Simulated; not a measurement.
# Phonons of IrO2 (P4_2/mnm) against volume, part 3 of 3

Aim: how do the optical modes of IrO2 (P4_2/mnm) move with volume?

DFT PBEsol, scalar-relativistic, plane waves, PAW; PAW set soft_1.

So far, highest optical mode at the zone centre (no LO-TO term) (cm⁻¹): step 4 (modes at rest) 750; step 6 (volume ratio 1.06) 667.

**8. Modes of this member: 0.9 times the volume at rest**

The zone-centre modes follow for 0.9 times the volume at rest.

input.yaml reads:

```yaml
crystal:
  lattice:
    - [4.2771223199, 0.0, 0.0]
    - [0.0, 4.2771223199, 0.0]
    - [0.0, 0.0, 3.1019670606]
  atoms:
    - { symbol: O, position: [0.3106506864, 0.3106506864, 0.0] }
    - { symbol: O, position: [0.1893493136, 0.8106506864, 0.5] }
    - { symbol: O, position: [0.6893493136, 0.6893493136, 0.0] }
    - { symbol: O, position: [0.8106506864, 0.1893493136, 0.5] }
    - { symbol: Ir, position: [0.0, 0.0, 0.0] }
    - { symbol: Ir, position: [0.5, 0.5, 0.5] }
kpoints:
  mp_grid: { grid: [8, 8, 12] }
hamiltonian:
  xc: pbesol
  pseudopotentials: { kind: paw, paw: { folder: soft_1 }, xc_functional: pbe }
scf:
  occupations: { method: methfessel_paxton, width: 0.2 }
output:
  eigenvalues: true
phonons:
  method: dfpt
```

Run with:

```console
$ dft run input.yaml --threads 4 --pin off --max-ram 16384MiB --backend cpu --events-out ev --progress --plain --runs-dir out
```

Numbers of over 12 decimals in the logs are rounded to 6 here.

Output:

```text
[...]
Crystal: 6 atoms, lattice volume = 56.747 Å³
Basis set: ecut = 420 eV, 1091 PW (Γ), exchange–correlation on 60×60×48 points (8 copies of the dense FFT grid, shifted against one another)
Bands: 35, of which v1, the nominal top of the filled ones, is band 29 counted from 1 (28 counted from 0)
Symmetry: 16 space group operations
k-points: 238 of 768 (irreducible under 2 space group operations, time reversal used)
[...]
k-point 2: bands = [... 25 lower, 15.0330, 15.0474, 15.6649, 15.6649, 18.4415, 19.2772, 21.3636, 21.3636, ... 2 higher]
  k-point 237: bands = [... 25 lower, 14.9108, 15.7515, 15.7515, 16.6651, 16.6651, 19.7628, 19.7628, 21.1733, ... 2 higher]
[...]
ASR residual: 6.048e-5 → 0.000e0 eV/Å²; symmetrization residual: 3.108e-6 eV/Å²
  ASR residual per site (eV/Å²): 6.05e-5 6.05e-5 6.05e-5 6.05e-5 2.72e-5 2.72e-5
[...]
[key lines of the parts left out:]
SCF converged after 10 iterations
Free energy (F): -25838.642584 eV
Fermi energy:    17.219476 eV
```

Wall time 64 s (4 threads of Intel Xeon Platinum 8259CL at 2.50GHz (Skylake/Cascade Lake), shared host); peak memory 1.6 GiB; 3.9 min of CPU time.

Numbers from this step:

```yaml
sum_rule_residual_before_enforcement: 6.05e-5 eV/Å²
highest_optical_mode_at_the_zone_centre_no_lo_to_term: 921.1 cm⁻¹
lowest_optical_zone_centre_mode: 55.33 cm⁻¹
```

Patterns of degenerate modes are one choice out of their space. Modes at Γ, with each element's share of the kinetic energy:

```
mode  frequency (cm⁻¹)  symmetry  O %  Ir %
   1               0.0  acoustic   14    86
   2               0.0  acoustic   14    86
   3               0.0  acoustic   14    86
   4              55.3       B1g  100     0
   5             204.1       B1u    4    96
   6             274.5        Eu    5    95
   7             274.5        Eu    5    95
   8             366.5       A2g  100     0
   9             388.4        Eu   88    12
  10             388.4        Eu   88    12
  11             681.6        Eg  100     0
  12             681.6        Eg  100     0
  13             802.3       A2u   86    14
  14             813.8       B1u   96     4
  15             903.1       B2g  100     0
  16             904.9        Eu   93     7
  17             904.9        Eu   93     7
  18             921.1       A1g  100     0
```

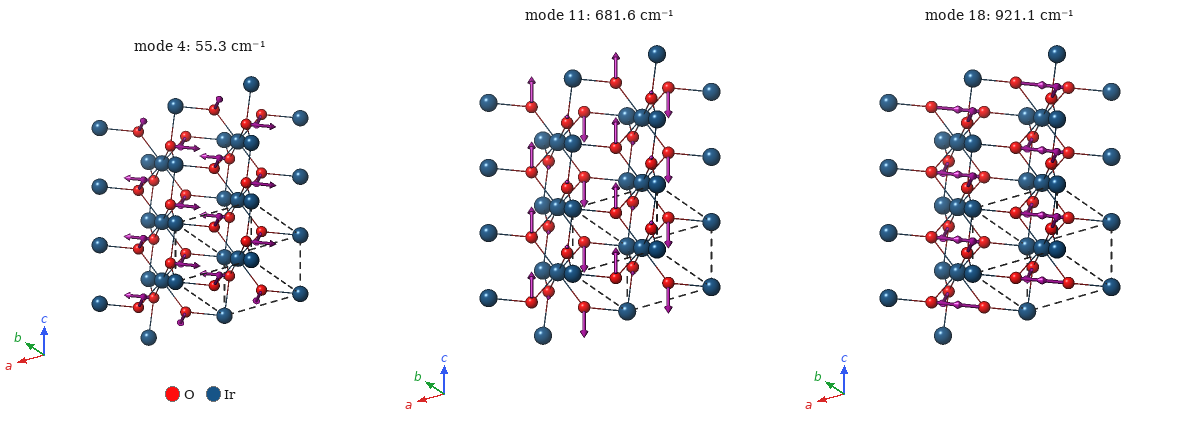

Displacement patterns of modes 4, 11 and 18 at Γ; arrows are exaggerated. 2×1×3 cells are drawn. Some periodic images of atoms are drawn too.

The lowest optical mode is real, 55.3 cm⁻¹, and the highest lies at 921.1 cm⁻¹.

For the highest optical mode at the zone centre (no LO-TO term), step 4 gave 750 cm⁻¹; this run, with volume ratio 0.9, gives 921 cm⁻¹ (+23 %).

**9. The series together**

The members are set side by side, also those not shown above.

Each row is one cell with its response, relaxed at fixed volume as far as symmetry leaves anything free; energies are extrapolated to zero smearing, and E0 is that at rest; shape and atoms are relaxed in each cell where symmetry leaves them free; all runs use 8×8×12 k points and Methfessel-Paxton smearing of 0.2 eV. State of the crystal along the series:

```
volume ratio  V (Å³/atom)  pressure (GPa)  E - E0 (meV/atom)  first cell vector (Å)  third cell vector (Å)
         0.9        9.458           39.05              116.2                  4.277                  3.102
        0.92        9.668           29.42              71.44                  4.317                  3.112
        0.94        9.878           20.79              38.61                  4.357                  3.122
        0.96        10.09           13.07              16.49                  4.396                  3.133
        0.98         10.3           6.169              3.961                  4.434                  3.143
        0.99         10.4           2.995             0.9559                  4.453                  3.148
           1        10.51       -0.002567                  0                  4.471                  3.154
        1.02        10.72          -5.511              3.674                  4.508                  3.164
        1.04        10.93          -10.42               14.2                  4.545                  3.175
        1.06        11.14           -14.8              30.79                   4.58                  3.186
```

Each mode is tracked from rest by its pattern, and modes that stay within 0.3 cm⁻¹ of each other stand once; the 10 lowest of 11 levels; shape and atoms are relaxed in each cell where symmetry leaves them free; all runs use 8×8×12 k points and Methfessel-Paxton smearing of 0.2 eV. Optical modes along the series:

```
V (Å³/atom)  mode 4 B1g (cm⁻¹)  mode 5 B1u (cm⁻¹)  mode 6 Eu (cm⁻¹)  mode 8 to A2g (cm⁻¹)  mode 9 to Eu (cm⁻¹)  mode 11 Eg (cm⁻¹)  mode 13 A2u (cm⁻¹)  mode 14 B1u (cm⁻¹)  mode 15 B2g (cm⁻¹)  mode 16 A1g (cm⁻¹)
      9.458              55.33              204.1             274.5                 366.5                388.4              681.6               802.3               813.8               903.1               921.1
      9.668              101.2              200.1             266.7                 369.1                386.2              657.5               779.6               792.1               867.2                 884
      9.878              129.1              195.9             258.9                 370.8                383.6              634.3               757.7               771.1               832.6               848.1
      10.09              149.7              191.8             251.1                 371.8                380.6              612.2               736.6                 751               799.3               813.5
       10.3              165.8              187.5             243.5                 372.1                377.2                591               716.3               731.5               767.1               780.1
       10.4              172.7              185.4             239.6                 372.1                375.4              580.7               706.4               722.1               751.5               763.8
      10.51                179              183.2             235.8                 371.9                373.4              570.6               696.8               712.8               736.1               747.7
      10.72                190              178.9             228.1                 371.1                369.3              551.1                 678               694.8               706.1               716.2
      10.93              199.2              174.6             220.4                 369.9                364.9              532.5                 660               677.4               677.2               685.8
      11.14                207              170.3             212.5                 368.4                360.2              514.6               642.7               660.6               649.2               656.1
```

From cubic fits (parabolas where under five rows exist) of ln ω and P against ln V through the rows within about 4 % of rest: γ = −d ln ω / d ln V and dω/dP = γ ω / B. Slopes at rest:

```
         mode  fitted frequency at rest (cm⁻¹)  Grüneisen parameter γ  dω/dP (cm⁻¹/GPa)
   mode 4 B1g                            179.1                  -3.34             -2.05
   mode 5 B1u                            183.2                   1.17              0.74
    mode 6 Eu                            235.8                   1.62              1.31
mode 8 to A2g                            371.9                   0.07              0.08
 mode 9 to Eu                            373.4                   0.53              0.67
   mode 11 Eg                            570.6                   1.74              3.41
  mode 13 A2u                            696.8                   1.37              3.29
  mode 14 B1u                            712.8                   1.29              3.16
  mode 15 B2g                            736.1                   2.07              5.23
  mode 16 A1g                            747.7                   2.13              5.47
   mode 17 Eu                            749.8                   1.93              4.96
```

**10. Outcome**

```yaml
members: 10
highest_optical_mode_at_the_zone_centre_no_lo_to_term_at_rest: 749.8 cm⁻¹
bulk_modulus_at_rest: 291 GPa
mode_14_b1u_gamma: 1.29
mode_15_b2g_gamma: 2.07
mode_16_a1g_gamma: 2.13
mode_17_eu_gamma: 1.93
```

In words: The series spans -14.8 to 39.1 GPa, and the slope at rest gives a bulk modulus of 291 GPa. Among the modes in the table of slopes γ runs from -3.34 (mode 4 B1g) to 2.13 (mode 16 A1g). A negative γ means that the mode softens under pressure. One k mesh and one cutoff serve the ground states and modes of all volumes. These are harmonic frequencies at zero temperature: anharmonic shifts, linewidths and thermal expansion are left out. Spin-orbit coupling is left out, which can matter for the heavy elements here. With no gap, or one that is small against the smearing, the frequencies hang on the k mesh and the smearing, most of all near Kohn anomalies. A semilocal functional can close a gap that the real compound would have, so the metallic treatment may be an artefact of the level. The PAW files were made for PBE; the program adapts parts of them to the functional of the run, but their partial waves stay those of PBE, an approximation that was not tested in this session. Only the zone centre was solved, so an instability at another wavevector cannot show here.

[Logs are printed without paths, hosts, clocks, repeated set-up lines and the standing remarks that a program may print on its own settings, such as how far it seeks lower states.]

[Hosts, paths, dates, database ids (printed as entryN), source tags and the programs' standing remarks are cut or masked in the printed files.]
